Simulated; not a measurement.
Consider CaH2O2 (Portlandite).

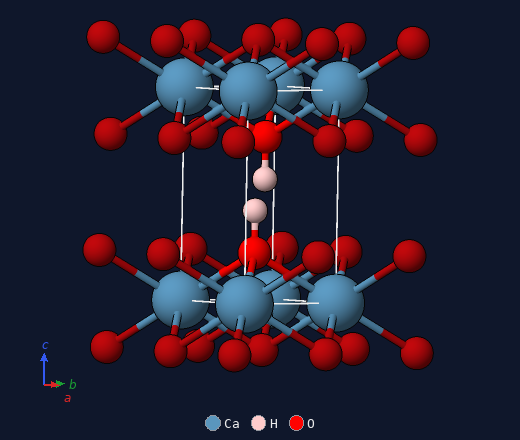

The structure (calcium blue, hydrogen pink, oxygen red). Some periodic images of atoms are drawn too.

```cif
data_structure
_symmetry_space_group_name_H-M 'P 1'
_symmetry_Int_Tables_number 1
_cell_length_a 3.5890
_cell_length_b 3.5890
_cell_length_c 4.9110
_cell_angle_alpha 90.000
_cell_angle_beta 90.000
_cell_angle_gamma 120.000
_cell_volume 54.78
loop_
_atom_site_label
_atom_site_type_symbol
_atom_site_fract_x
_atom_site_fract_y
_atom_site_fract_z
_atom_site_occupancy
Ca1 Ca 0.00000 0.00000 0.00000 1
H2 H 0.33333 0.66667 0.56975 1
H3 H 0.66667 0.33333 0.43025 1
O4 O 0.33333 0.66667 0.76826 1
O5 O 0.66667 0.33333 0.23174 1
```

Geometry: measured cell, ions relaxed with PBEsol. The runs that relaxed it are not among those shown. PAW set soft_2, made with PBE.

Gaps computed with an electronic-structure code without a self-energy: LDA 3.89 eV, PBEsol 4.03 eV and HSE06 5.92 eV. The mean ε∞ by PBEsol perturbation theory is 2.73.

Question: Estimate the G0W0@PBEsol gap with 6×6×4 mesh, 351 empty bands, screening to 200 eV, default PAW files.

About 6.70 eV: on its mesh the run moves the gap from 4.03 eV by +2.67 eV. Among the scalar-relativistic levels given, HSE06 is nearest (−0.78 eV). One-shot corrections scale roughly with one over ε∞, here 0.37. Bands and cutoff are finite, so the gap is not at the basis limit. The miss can reach some tenths of an eV and take either sign; the mesh is an error of its own.

Wall times in the study that this comes from, which may hold more runs than are used here (CaH2O2, 5 atoms, cutoff 420 eV), all on 1 × NVIDIA H100 80GB HBM3 (shared by up to 6 runs) with 3 threads of AMD EPYC 7R13 (Zen 3), shared host:

| run | level | k-mesh | empty bands | screening cutoff | frequencies | wall time |
| --- | --- | --- | --- | --- | --- | --- |
| SCF and bands | PBEsol | 12×12×6 | – | – | – | 9.8 s |
| G0W0 | PBEsol | 6×6×4 | 351 | 200 eV | contour deformation | 59 s |
| SCF and bands | HSE06 | 6×6×4 | – | – | – | 32 s |
| dielectric response | PBEsol | 6×6×4 | – | – | – | 19 s |
| SCF and bands | LDA | 12×12×6 | – | – | – | 5.5 s |

[Paths, hosts, dates, memory and timing lines, banners, echoed tables and standing remarks are left out of the program output.]

[Logs are printed without paths, hosts, clocks, repeated set-up lines and the standing remarks that a program may print on its own settings, such as how far it seeks lower states.]

[Runs of the session that timed out or met a known fault of the program may be left out.]

[Cells called generated may have been cut or substituted from an entry of the Crystallography Open Database or the Materials Project.]

[Hosts, paths, dates, database ids (printed as entryN), source tags and the programs' standing remarks are cut or masked in the printed files.]
